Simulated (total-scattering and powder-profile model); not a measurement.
# Pair distribution function of CuSiO₃

CuSiO₃ (space group Pmma, No. 51), a = 8.958 Å, b = 2.860 Å and c = 4.918 Å (computed by DFT). Total scattering of X-rays by this structure would give the G(r) below, computed and cut at Q = 27 Å⁻¹.

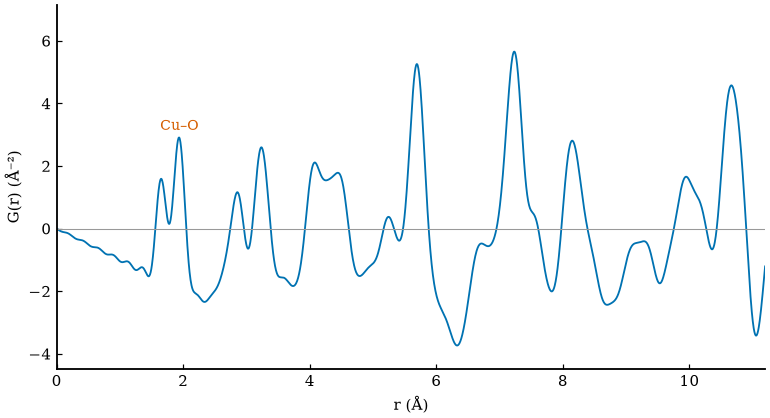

The first peak, at 1.65 Å, comes from Si–O pairs: in the structure Si has four O neighbours at 1.64 to 1.67 Å. Cu–O pairs at 1.93 Å lie under the same peak or beside it. Next come O–O pairs at 2.60 to 2.86 Å, Cu–Cu pairs at 2.86 Å and Si–Si pairs at 2.86 Å. With X-rays a pair counts by the product of its electrons: Cu–Cu weighs 13 times as much as O–O. Below the first distance there are no pairs, so G(r) falls along −4πρ₀r, here with ρ₀ = 0.079 atoms/Å³; the ripples on that line and between the peaks come from the cut at Q = 27 Å⁻¹.

| pair | distance (Å) | neighbours per first atom |
| --- | --- | --- |
| Si–O | 1.64 to 1.67 | 4 |
| Cu–O | 1.93 | 4 |
| O–O | 2.60 to 2.86 | 6 |
| Cu–Cu | 2.86 | 2 |
| Si–Si | 2.86 | 2 |
| Cu–O | 3.13 | 2 |
| Cu–Si | 3.24 | 4 |
